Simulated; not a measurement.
## Mg2Ge (Fm-3m): free strain along [010] against strain, fitted and tested on a withheld row

The database entry behind the starting cell differs from later determinations by our own check (0.1 to 0.3 % short, probably kX units), so it need not match the best structure at ambient conditions.

System: Mg2Ge (Fm-3m), 2 Mg and 1 Ge in the cell. From the study “Mg2Ge (Fm-3m): modes against uniaxial strain along [001]”.

Method: DFT PBEsol, scalar-relativistic, plane waves, PAW; PAW set soft_1. Settings shared by all rows: cutoff 420 eV, Gaussian occupations, smearing width 0.01 eV. The PAW files were made for PBE; the program adapts parts of them to the functional of the run, but their partial waves stay those of PBE, an approximation that was not tested in this session. Only the zone centre was solved, so an instability at another wavevector cannot show here.

Stress is positive in compression; energies are extrapolated to zero smearing, and E0 is that at rest; the edges not held and the atoms are relaxed in each cell; all runs use 12×12×12 k points and Gaussian smearing of 0.01 eV.

Results; the value marked ? is withheld:

| strain (%) | free strain along [010] (%) |
| --- | --- |
| -4 | 0.739 |
| -3 | 0.543 |
| -2 | ? |
| -1 | 0.175 |
| 0 | 0.000 |
| 1 | -0.156 |
| 2 | -0.308 |
| 3 | -0.455 |
| 4 | -0.594 |

Q: What free strain along [010] should the row at strain = -2 % hold? Fit a suitable law to the other rows.

**Law.** A free edge answers a strain in proportion at first, so a cubic holds the ratio and its change. In symbols, y = c0 + c1 x + c2 x² + c3 x³, both in %, with free strain along [010] in %.

**Fit.** Least squares on 8 rows gives c0 = 0.0041217, c1 = -0.16522, c2 = 0.004325 and c3 = -9.2002e-5.

| strain (%) | computed | fit | computed − fit |
| --- | --- | --- | --- |
| -4 | 0.739 | 0.7401 | -0.0011 |
| -3 | 0.543 | 0.5412 | 0.0018 |
| -1 | 0.175 | 0.1738 | 0.0012 |
| 0 | 0.000 | 0.0041 | -0.0041 |
| 1 | -0.156 | -0.1569 | 0.0009 |
| 2 | -0.308 | -0.3098 | 0.0018 |
| 3 | -0.455 | -0.4551 | 0.0001 |
| 4 | -0.594 | -0.5934 | -0.0006 |

At zero strain the ratio is −c1 = 0.165, the Poisson ratio for this pair of directions.

**Prediction.** At strain = -2 % the law predicts 0.3526 %. The computed value is 0.356 %, 0.0034 above the prediction (1.0 % of it). The row lies between fitted rows, so this is an interpolation. The miss is 1.8 times the rms residual of the fit, 0.0018.

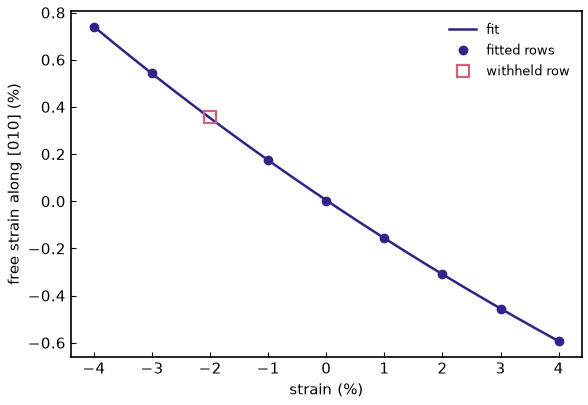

The rows, the fitted law and the withheld row.

Wall times in the study that this comes from, which may hold more runs than are used here (PBEsol, Mg2Ge, 3 atoms, cutoff 420 eV), all on 4 threads of Arm Neoverse V1, shared host:

| run | k-mesh | runs | wall time |
| --- | --- | --- | --- |
| cell relaxation | 10×10×10 | 1 | 4 s |
| cell relaxation | 12×12×12 | 9 | 3.5 to 12 s each |
| DFPT phonons | 12×12×12 | 9 | 16 to 44 s each |

[Hosts, paths, dates, database ids (printed as entryN), source tags and the programs' standing remarks are cut or masked in the printed files.]
